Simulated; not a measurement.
## LiVSe2 (P-3m1): how robust is the cRPA U?

Aim: hold the target of a cRPA run on LiVSe2 (P-3m1) and move one thing at a time.

Main program and level: unnamed code; constrained RPA on LDA, plane waves, PAW.

### 1. Set-up

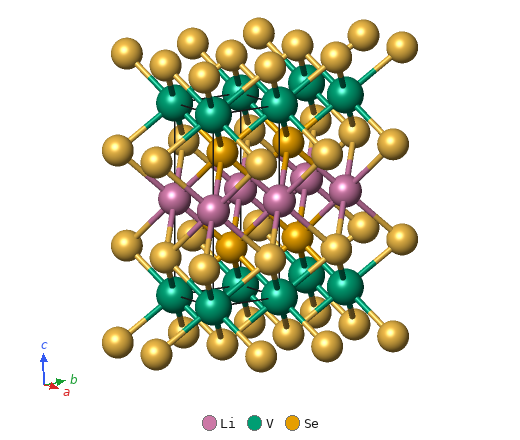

The starting structure, seen slightly off an axis (lithium pink, vanadium teal, selenium orange). 1×2×1 cells are drawn. Some periodic images of atoms are drawn too.

The cell and positions are those that the Materials Project relaxed with its own functionals (PBE, PBE+U or r2SCAN), kept fixed. The default PAW set here is soft_2. Its files were made with PBE.

### 2. Base: V t2g, bands v1 to c2, 6×6×4 mesh, medium accuracy

Constrained RPA screens the interaction with every transition except those inside the target bands, which a later many-body model would treat itself.

File input.yaml:

```yaml
crystal:
  lattice:
    - [2.49907485, -1.0e-08, -2.49907488]
    - [-2.49907485, 2.49907488, 1.0e-08]
    - [3.72919722, 3.72919717, 3.72919717]
  atoms:
    - { symbol: Li, position: [0.0, 0.0, 0.5] }
    - { symbol: V, position: [0.0, 0.0, 0.0] }
    - { symbol: Se, position: [0.33333333, 0.66666667, 0.233269] }
    - { symbol: Se, position: [0.66666667, 0.33333333, 0.766731] }
kpoints:
  mp_grid: { grid: [12, 12, 4] }
hamiltonian:
  xc: lda
scf:
  occupations: { method: gaussian, width: 0.08 }
  n_extra_bands: 19
  max_iter: 150
output:
  crpa:
    kmesh: [6, 6, 4]
    target_bands: [v1, c2]
    projections: [{ species: V, l: d, shell: 3, orbitals: [dxz, dyz, dxy] }]
  local_orbitals:
    kmesh: [6, 6, 4]
    orbitals: [{ species: V, l: d, shell: 3, orbitals: [dxz, dyz, dxy] }]
    window: { bands: [v1, c2] }
    seedname: lo
```

Started as:

```
$ dft run input.yaml --threads 4 --pin off --max-ram 9216MiB --backend cpu --events-out ev --progress --plain --runs-dir out
```

Numbers of over 12 decimals in the logs are rounded to 6 here.

What it wrote:

```text
scf.n_extra_bands = 19 over 24 filled bands (N_el = 48.0): the run solves 43 bands
Engine: dft, aarch64-unknown-linux-gnu
Pseudopotentials: kind: paw
Pseudopotential: Li, paw, valence charge 3, recommended cutoff 420 eV (normal), Li.paw
Pseudopotential: V, paw, valence charge 13, recommended cutoff 420 eV (normal), V.paw
Pseudopotential: Se, paw, valence charge 16, recommended cutoff 420 eV (normal), Se.paw
Functional definition: SPW92
  exchange = slater_x
  correlation = pw_c
Crystal: 4 atoms, lattice volume = 69.871 Å³
Basis set: ecut = 420 eV, 1335 PW (Γ)
Bands: 43, of which v1, the nominal top of the filled ones, is band 24 counted from 1 (23 counted from 0)
Symmetry: 12 space group operations
Space group: P-3m1 (ITA 164), of the structure as read, at distance tolerance 4.1e-5 Å
k-points: 69 of 576
Non-local potential: Li, projectors of the file, l = 0: 3, l = 1: 2, l = 2: 1
Non-local potential: V, projectors of the file, l = 0: 3, l = 1: 2, l = 2: 3, l = 3: 1
Non-local potential: Se, projectors of the file, l = 0: 2, l = 1: 2, l = 2: 3, l = 3: 1
PAW form: soft (Blöchl's): semilocal exchange-correlation on the pseudo side does not see the compensation charge
PAW frozen core: V, regenerated for the run's functional, and the local potential with it (the file was generated under x = pbe(κ = 0.804, μ = 0.219515), c = pbe(β = 0.066725))
PAW frozen core: Se, regenerated for the run's functional, and the local potential with it (the file was generated under x = pbe(κ = 0.804, μ = 0.219515), c = pbe(β = 0.066725))
PAW one-centre angular grid: Li, 110 points (default); XC on 64 Gauss nodes
PAW one-centre angular grid: V, 590 points (default); XC on 64 Gauss nodes
PAW one-centre angular grid: Se, 590 points (default); XC on 64 Gauss nodes
Initial density: superposition of atomic densities (neutral atoms: chi_scale 0, normalization atom), corrected by the library's trained network
Initial wavefunctions: pseudopotential atomic-orbital guess
Functional: x = slater, c = lda
SCF iter   1: F=—  HF=-13832.188481 eV  |F-HF|=—  |Δ(HF+E_count)|=         —  Δρ=6.92e-3  dr2=1.13e-2  ethr=1.77e-3  ⟨swp⟩=5.1  Hψ=11607  notcnv=0  defer=424
preconditioner: auto → Kerker (q_TF=auto, 2.563 Å⁻¹)  [metal: Δε(μ)=0.012 eV  Ē_g=14.165 eV  σ=0.080 eV  W_gap=0.09  n_scr=22 (ndim 8)  ℏωp=18.8 eV  f_vac=0.004  D(μ)=1.89/eV (n_scr^D=10)]
SCF iter   2: F=—  HF=-13832.182148 eV  |F-HF|=—  |Δ(HF+E_count)|=   6.33e-3  Δρ=3.08e-3  dr2=3.12e-3  ethr=2.36e-5  ⟨swp⟩=2.3  Hψ=4475  notcnv=0  defer=525
SCF iter   3: F=—  HF=-13832.181105 eV  |F-HF|=—  |Δ(HF+E_count)|=   1.04e-3  Δρ=1.07e-3  dr2=8.10e-4  ethr=6.50e-6  ⟨swp⟩=2.0  Hψ=2269  notcnv=0  defer=525
[...]
SCF 1 converged in 8 iterations: F = -13832.181026 eV  dr2 = 1.54e-8
[...]
NSCF: frozen V_eff on 27 k-points
NSCF: frozen V_eff on 24 k-points
[...]
cRPA screening: q 1/144
cRPA screening: q 2/144
cRPA screening: q 4/144 (q-point 3)
cRPA screening: q 5/144
cRPA screening: q 11/144 (q-point 6)
cRPA screening: q 17/144 (q-point 7)
cRPA screening: q 23/144 (q-point 8)
cRPA screening: q 29/144 (q-point 9)
cRPA screening: q 35/144 (q-point 10)
cRPA screening: q 41/144 (q-point 11)
cRPA screening: q 47/144 (q-point 12)
[...]
cRPA screening: q 125/144 (q-point 36)
cRPA screening: q 137/144 (q-point 57)
cRPA screening: q 139/144 (q-point 58)
cRPA screening: q 143/144 (q-point 59)
SCF converged after 8 iterations
Free energy (F): -13832.181026 eV
Harris-Foulkes:  -13832.181026 eV  (|F-HF|=6.26e-9)
Internal energy: -13832.174792 eV  (E = F + TS)
E sigma→0 (E₀):  -13832.177909 eV
Entropy (-TS):   -0.006235 eV (-1.559 meV/atom)
Fermi energy:    10.192162 eV
--- Per-component energies (eV) ---
  E_band       = -1023.677171
  E_kinetic    = 596.907067
  E_local      = -6390.740729  (includes V_loc(G=0)·N_el)
  E_nonlocal   = -1251.750519
  E_hartree    = 3090.809328
  E_xc         = -348.051218
  E_vxc        = -376.914925  (∫ρ·V_xc dr)
  E_paw        = -4734.017207  (= ΣΔE_a)
  E_vpaw       = 217.201357  (= ΣTr[D̂ρ^β])
  E_aug_tail   = -0.001077  (compensation charges beyond the density's cutoff)
  E_ewald      = -4800.111311
  E_core_change = 4.780874  (= ΣΔE_core)
  E_smearing   = -0.006235  (= −TS)
  E_closure    = -0.000000  (closes the sum)
  Σ components = -13832.181026   (vs F -13832.181026, Δ=0.00e0)
--- Band table (eV; the first three rows and the last of 69) ---
  k-point 0: bands = [... 20 lower, 8.5279, 9.6973, 9.6973, 9.8001, 9.8001, 9.8034, 12.4450, 12.4450, ... 15 higher]
  k-point 1: bands = [... 20 lower, 7.5005, 9.6610, 9.6610, 9.7950, 9.7950, 10.1767, 12.5089, 12.5089, ... 15 higher]
  k-point 2: bands = [... 20 lower, 7.2173, 9.6296, 9.6296, 9.7852, 9.7852, 10.3225, 12.5745, 12.5745, ... 15 higher]
  k-point 68: bands = [... 20 lower, 6.1125, 6.9891, 6.9891, 10.3348, 10.3348, 10.3630, 12.1830, 12.1830, ... 15 higher]
--- cRPA (band scheme, projected local orbitals): target bands 24..26 (1-based), 3 Wannier function(s), 6×6×4 mesh, 52 bands' worth read of 57 solved, ecut_chi 136.0 eV, v(q+G=0) probe_charge, pair densities all_electron ---
  bands read: the sum over 52 bands ends inside a degenerate multiplet in 4 slots, whose members it reads at an even weight; the widest, k=56: bands 52 to 53 (counted from 1) at 1/2 each
  χ-basis size per q: N_G = 245..264
  window electrons = 2.0000, filled by tetrahedron_uncorrected; constrained ε̄⁻¹(q = 0, 0) head = 0.072735; min gauge Gram eig = 0.6366
  Kanamori averages over each shell's own Wannier functions (sites counted from 0, functions from 1):
    Site 1, 3D, 3 of 5 d orbitals (Wannier functions 1, 2, 3; wannier90's mr 2, 3, 5):
      screened: U = 1.7945 eV, U' = 1.1170 eV, J = 0.3265 eV
      screened, to within: U = 3.5e-3 eV, U' = 3.5e-3 eV, J = 8.4e-4 eV
      bare: V = 13.6704 eV, V' = 12.7036 eV, J = 0.4642 eV
  Hermiticity witness max|P − P†| over intra, direct and exchange elements: 3.55e-15 eV (screened), 1.11e-24 eV (bare)
  Reality witness max|Im| over intra, direct and exchange elements: 9.71e-20 eV (screened), 2.43e-19 eV (bare)
```

Elapsed: 4.5 min, on 4 threads of Arm Neoverse V1, shared host; peak memory 0.73 GiB; 18 min of CPU time.

This step gave:

| Item | Value |
| --- | --- |
| U | 1.794 eV |
| U prime (inter-orbital) | 1.117 eV |
| J | 0.3265 eV |
| bare V | 13.67 eV |
| bare J | 0.4642 eV |
| stated bound on U | 0.003493 eV |
| U over bare V | 0.1313 |
| electrons in the window | 2 |
| head of the constrained inverse dielectric matrix | 0.07274 |
| least eigenvalue of the projection's overlap | 0.6366 |
| target functions | 3 |
| bands in the sums | 52 |
| r.m.s. miss of the model bands | 0.04719 eV |
| width of the target bands | 1.908 eV |
| weight of the projected orbitals in the window | 0.8621 |

On the V t2g shell, screening brings the on-site interaction from 13.7 eV down to U = 1.79 eV.

### 3. Changed: 6×6×2 mesh

input.yaml, the sections that differ from step 2:

```yaml
output:
  crpa:
    kmesh: [6, 6, 2]
    target_bands: [v1, c2]
    projections: [{ species: V, l: d, shell: 3, orbitals: [dxz, dyz, dxy] }]
# crystal, kpoints, hamiltonian, scf: as in step 2
```

What it wrote:

```text
[...]
Crystal: 4 atoms, lattice volume = 69.871 Å³
Basis set: ecut = 420 eV, 1335 PW (Γ)
Bands: 43, of which v1, the nominal top of the filled ones, is band 24 counted from 1 (23 counted from 0)
[... 1 set-up line as in the run before ...]
[...]
k-points: 69 of 576
[...]
SCF iter   1: F=—  HF=-13832.188481 eV  |F-HF|=—  |Δ(HF+E_count)|=         —  Δρ=6.92e-3  dr2=1.13e-2  ethr=1.77e-3  ⟨swp⟩=5.1  Hψ=11607  notcnv=0  defer=424
[...]
SCF iter   8: F=-13832.181026 eV  HF=-13832.181026 eV  |F-HF|=6.26e-9  |Δ(HF+E_count)|=   1.90e-8  Δρ=3.78e-6  dr2=1.54e-8  ethr=2.08e-10  ⟨swp⟩=2.6  Hψ=6106  notcnv=0
SCF 1 converged in 8 iterations: F = -13832.181026 eV  dr2 = 1.54e-8
[...]
NSCF: frozen V_eff on 14 k-points
[...]
cRPA screening: q 1/72
cRPA screening: q 2/72
cRPA screening: q 3/72
cRPA screening: q 9/72 (q-point 4)
cRPA screening: q 15/72 (q-point 5)
[...]
SCF converged after 8 iterations
Free energy (F): -13832.181026 eV
[...]
Internal energy: -13832.174792 eV  (E = F + TS)
E sigma→0 (E₀):  -13832.177909 eV
Entropy (-TS):   -0.006235 eV (-1.559 meV/atom)
Fermi energy:    10.192162 eV
[...]
--- Band table (eV; the first three rows and the last of 69) ---
  k-point 0: bands = [... 20 lower, 8.5279, 9.6973, 9.6973, 9.8001, 9.8001, 9.8034, 12.4450, 12.4450, ... 15 higher]
  k-point 1: bands = [... 20 lower, 7.5005, 9.6610, 9.6610, 9.7950, 9.7950, 10.1767, 12.5089, 12.5089, ... 15 higher]
  k-point 2: bands = [... 20 lower, 7.2173, 9.6296, 9.6296, 9.7852, 9.7852, 10.3225, 12.5745, 12.5745, ... 15 higher]
  k-point 68: bands = [... 20 lower, 6.1125, 6.9891, 6.9891, 10.3348, 10.3348, 10.3630, 12.1830, 12.1830, ... 15 higher]
[...]
χ-basis size per q: N_G = 245..264
[...]
Site 1, 3D, 3 of 5 d orbitals (Wannier functions 1, 2, 3; wannier90's mr 2, 3, 5):
      screened: U = 1.7997 eV, U' = 1.1218 eV, J = 0.3268 eV
      screened, to within: U = 3.5e-3 eV, U' = 3.5e-3 eV, J = 8.4e-4 eV
      bare: V = 13.6925 eV, V' = 12.7261 eV, J = 0.4642 eV
[...]
```

Elapsed: 84 s, on 4 threads; peak memory 0.61 GiB.

Numbers from this step:

```
U                                                 : 1.800 eV
U prime (inter-orbital)                           : 1.122 eV
J                                                 : 0.3268 eV
bare V                                            : 13.69 eV
bare J                                            : 0.4642 eV
stated bound on U                                 : 0.003477 eV
U over bare V                                     : 0.1314
electrons in the window                           : 2.000
head of the constrained inverse dielectric matrix : 0.06958
least eigenvalue of the projection's overlap      : 0.6420
target functions                                  : 3
bands in the sums                                 : 52
width of the target bands                         : 1.908 eV
weight of the projected orbitals in the window    : 0.8621
```

On the V t2g shell, screening brings the on-site interaction from 13.7 eV down to U = 1.80 eV.

### 4. Changed: 3×3×2 mesh

input.yaml: that of step 3 with these lines changed.

```diff
@@ -20,3 +20,3 @@
   crpa:
-    kmesh: [6, 6, 2]
+    kmesh: [3, 3, 2]
     target_bands: [v1, c2]
```

What it wrote:

```text
[...]
Crystal: 4 atoms, lattice volume = 69.871 Å³
Basis set: ecut = 420 eV, 1335 PW (Γ)
Bands: 43, of which v1, the nominal top of the filled ones, is band 24 counted from 1 (23 counted from 0)
[... 1 set-up line as in the run before ...]
[...]
k-points: 69 of 576
[...]
k-point 68: bands = [... 20 lower, 6.1125, 6.9891, 6.9891, 10.3348, 10.3348, 10.3630, 12.1830, 12.1830, ... 15 higher]
[...]
χ-basis size per q: N_G = 246..264
[...]
Site 1, 3D, 3 of 5 d orbitals (Wannier functions 1, 2, 3; wannier90's mr 2, 3, 5):
      screened: U = 1.6987 eV, U' = 0.9947 eV, J = 0.3408 eV
      screened, to within: U = 3.7e-3 eV, U' = 3.7e-3 eV, J = 8.7e-4 eV
      bare: V = 14.1623 eV, V' = 13.1700 eV, J = 0.4774 eV
[...]
[key lines of the parts left out:]
SCF converged after 8 iterations
Free energy (F): -13832.181026 eV
Fermi energy:    10.192162 eV
```

Elapsed: 15 s, on 4 threads; peak memory 0.52 GiB.

This step gave:

* U: 1.699 eV
* U prime (inter-orbital): 0.9947 eV
* J: 0.3408 eV
* bare V: 14.16 eV
* bare J: 0.4774 eV
* stated bound on U: 0.003657 eV
* U over bare V: 0.1199
* electrons in the window: 2.000
* head of the constrained inverse dielectric matrix: 0.03161
* least eigenvalue of the projection's overlap: 0.6935
* target functions: 3
* bands in the sums: 52
* width of the target bands: 1.908 eV
* weight of the projected orbitals in the window: 0.8621

On the V t2g shell, screening brings the on-site interaction from 14.2 eV down to U = 1.70 eV.

### 5. Changed: smooth pair densities

input.yaml: that of step 4 with these lines changed.

```diff
@@ -20,4 +20,5 @@
   crpa:
-    kmesh: [3, 3, 2]
+    kmesh: [6, 6, 4]
     target_bands: [v1, c2]
     projections: [{ species: V, l: d, shell: 3, orbitals: [dxz, dyz, dxy] }]
+    pair_densities: pseudo
```

What it wrote:

```text
[...]
Crystal: 4 atoms, lattice volume = 69.871 Å³
Basis set: ecut = 420 eV, 1335 PW (Γ)
Bands: 43, of which v1, the nominal top of the filled ones, is band 24 counted from 1 (23 counted from 0)
[... 1 set-up line as in the run before ...]
[...]
k-points: 69 of 576
[...]
χ-basis size per q: N_G = 245..264
[...]
Site 1, 3D, 3 of 5 d orbitals (Wannier functions 1, 2, 3; wannier90's mr 2, 3, 5):
      screened: U = 1.8096 eV, U' = 1.1128 eV, J = 0.3356 eV
      screened, to within: U = 5.0e-3 eV, U' = 5.0e-3 eV, J = 7.1e-4 eV
      screened, sum over states alone: U = 1.9290 eV, U' = 1.0904 eV, J = 0.4028 eV
      bare: V = 13.6704 eV, V' = 12.7036 eV, J = 0.4642 eV
[...]
[key lines of the parts left out:]
SCF converged after 8 iterations
Free energy (F): -13832.181026 eV
Fermi energy:    10.192162 eV
```

Run time: 4.4 min. Hardware: 4 threads; peak memory 0.66 GiB.

This step gave:

```yaml
u: 1.810 eV
u_prime_inter_orbital: 1.113 eV
j: 0.3356 eV
bare_v: 13.67 eV
bare_j: 0.4642 eV
stated_bound_on_u: 0.004923 eV
u_over_bare_v: 0.1324
electrons_in_the_window: 2
head_of_the_constrained_inverse_dielectric_matrix: 0.07276
least_eigenvalue_of_the_projection_s_overlap: 0.6366
target_functions: 3
bands_in_the_sums: 52
width_of_the_target_bands: 1.908 eV
weight_of_the_projected_orbitals_in_the_window: 0.8621
```

On the V t2g shell, screening brings the on-site interaction from 13.7 eV down to U = 1.81 eV.

### 6. Changed: sums over states

input.yaml: that of step 5 with these lines changed.

```diff
@@ -23,2 +23,4 @@
     projections: [{ species: V, l: d, shell: 3, orbitals: [dxz, dyz, dxy] }]
-    pair_densities: pseudo
+    accuracy: sum_over_states
+    n_empty_bands: 48
+    ecut_chi: 70
```

What it wrote:

```text
[...]
Crystal: 4 atoms, lattice volume = 69.871 Å³
Basis set: ecut = 420 eV, 1335 PW (Γ)
Bands: 43, of which v1, the nominal top of the filled ones, is band 24 counted from 1 (23 counted from 0)
[... 1 set-up line as in the run before ...]
[...]
k-points: 69 of 576
[...]
χ-basis size per q: N_G = 84..105
[...]
U and J over all bands: no bound (output.crpa.accuracy: sum_over_states); those below are of the sums over the bands read on the sphere of ecut_chi, with what the atoms add
[...]
Site 1, 3D, 3 of 5 d orbitals (Wannier functions 1, 2, 3; wannier90's mr 2, 3, 5):
      screened: U = 1.9268 eV, U' = 1.1437 eV, J = 0.3818 eV
      bare: V = 13.6704 eV, V' = 12.7036 eV, J = 0.4642 eV
[...]
[key lines of the parts left out:]
SCF converged after 8 iterations
Free energy (F): -13832.181026 eV
Fermi energy:    10.192162 eV
```

The job ended after 28 s (4 threads; peak memory 0.7 GiB; 1.7 min of CPU time).

This variant gives U = 1.93 eV against 1.79 eV. It is a finite sum over empty states with no bound on its error and stays out of the table below.

### 7. Changed: spin-orbit coupling, which the program doesn't serve

This step: constrained RPA on LDA with spin-orbit coupling, plane waves, PAW.

input.yaml: that of step 6 with these lines changed.

```diff
@@ -18,2 +18,5 @@
   max_iter: 150
+magnetization:
+  noncollinear: true
+  spin_orbit: true
 output:
@@ -23,4 +26 @@
     projections: [{ species: V, l: d, shell: 3, orbitals: [dxz, dyz, dxy] }]
-    accuracy: sum_over_states
-    n_empty_bands: 48
-    ecut_chi: 70
```

What it wrote:

```text
Error: output.crpa with magnetization.noncollinear: true — the cRPA pipeline runs scalar-band solve channels only (unpolarised or collinear) — spinor oscillator elements are not implemented; use a collinear or unpolarised deck, or drop the output.crpa: request
```

Run time: 0.03 s. Hardware: 4 threads; peak memory 0.033 GiB.

The program refused the input before any cycle.

The program's message: “Error: output.crpa with magnetization.noncollinear: true — the cRPA pipeline runs scalar-band solve channels only (unpolarised or collinear) — spinor oscillator elements are not implemented; use a col …”

The fault put into this input: spin-orbit coupling, which the program doesn't serve.

### 8. Changed: potentials

This step: constrained RPA on LDA, plane waves, PAW.

input.yaml: that of step 7 with these lines changed.

```diff
@@ -14,2 +14,3 @@
   xc: lda
+  pseudopotentials: { kind: paw, source: dft }
 scf:
@@ -18,5 +19,2 @@
   max_iter: 150
-magnetization:
-  noncollinear: true
-  spin_orbit: true
 output:
```

What it wrote:

```text
[...]
Crystal: 4 atoms, lattice volume = 69.871 Å³
Basis set: ecut = 840 eV, 3889 PW (Γ)
Bands: 43, of which v1, the nominal top of the filled ones, is band 24 counted from 1 (23 counted from 0)
[... 1 set-up line as in the run before ...]
[...]
k-points: 69 of 576
[...]
k-point 68: bands = [... 20 lower, 6.6367, 7.5120, 7.5120, 10.8587, 10.8587, 10.8857, 12.7065, 12.7065, ... 15 higher]
[...]
χ-basis size per q: N_G = 245..264
[...]
Site 1, 3D, 3 of 5 d orbitals (Wannier functions 1, 2, 3; wannier90's mr 2, 3, 5):
      screened: U = 1.7936 eV, U' = 1.1179 eV, J = 0.3256 eV
      screened, to within: U = 5.6e-3 eV, U' = 5.6e-3 eV, J = 1.5e-3 eV
      bare: V = 13.6649 eV, V' = 12.6983 eV, J = 0.4640 eV
[...]
[key lines of the parts left out:]
SCF converged after 11 iterations
Free energy (F): -13832.297448 eV
Fermi energy:    10.715232 eV
```

The job ended after 12 min (4 threads; peak memory 1.3 GiB; 45 min of CPU time).

Numbers from this step:

```yaml
u: 1.794 eV
u_prime_inter_orbital: 1.118 eV
j: 0.3256 eV
bare_v: 13.66 eV
bare_j: 0.4640 eV
stated_bound_on_u: 0.005592 eV
u_over_bare_v: 0.1313
electrons_in_the_window: 2.000
head_of_the_constrained_inverse_dielectric_matrix: 0.07289
least_eigenvalue_of_the_projection_s_overlap: 0.6367
target_functions: 3
bands_in_the_sums: 52
width_of_the_target_bands: 1.909 eV
weight_of_the_projected_orbitals_in_the_window: 0.8619
```

On the V t2g shell, screening brings the on-site interaction from 13.7 eV down to U = 1.79 eV.

### 9. Side by side

Times are wall times on 4 threads of Arm Neoverse V1, shared host, good to a factor of about two.

```
                  run  bare V (eV)  U (eV)  J (eV)  bound on U (eV)  width (eV)     time
        target window        13.67   1.794   0.327           0.0035        1.91  4.5 min
           6×6×2 mesh        13.69   1.800   0.327           0.0035        1.91     84 s
           3×3×2 mesh        14.16   1.699   0.341           0.0037        1.91     15 s
smooth pair densities        13.67   1.810   0.336           0.0049        1.91  4.4 min
           potentials        13.66   1.794   0.326           0.0056        1.91   12 min
```

### 10. What came out

```yaml
target_window: U 1.79 eV, J 0.33 eV
6x6x2_mesh: U 1.80 eV, J 0.33 eV
3x3x2_mesh: U 1.70 eV, J 0.34 eV
smooth_pair_densities: U 1.81 eV, J 0.34 eV
potentials: U 1.79 eV, J 0.33 eV
```

**Reading.** 6×6×2 mesh moves U by +0.01 eV (within the solver's bounds, for the mean over orbitals) at 0.31 times the time. 3×3×2 mesh moves U by −0.10 eV at 0.057 times the time. Smooth pair densities moves U by +0.02 eV. Potentials moves U by −0.001 eV (within the solver's bounds, for the mean over orbitals) at 2.6 times the time. The printed bound covers the solver alone, not the mesh, and no denser mesh than the base was run. The parent state is non-magnetic and the interaction static (zero frequency); U depends on the window and the orbitals, so it belongs to this model alone.

[Paths, hosts, dates, memory and timing lines, banners, echoed tables and standing remarks are left out of the program output.]

[Logs are printed without paths, hosts, clocks, repeated set-up lines and the standing remarks that a program may print on its own settings, such as how far it seeks lower states.]

[Runs of the session that timed out or met a known fault of the program may be left out.]

[Hosts, paths, dates, database ids (printed as entryN), source tags and the programs' standing remarks are cut or masked in the printed files.]
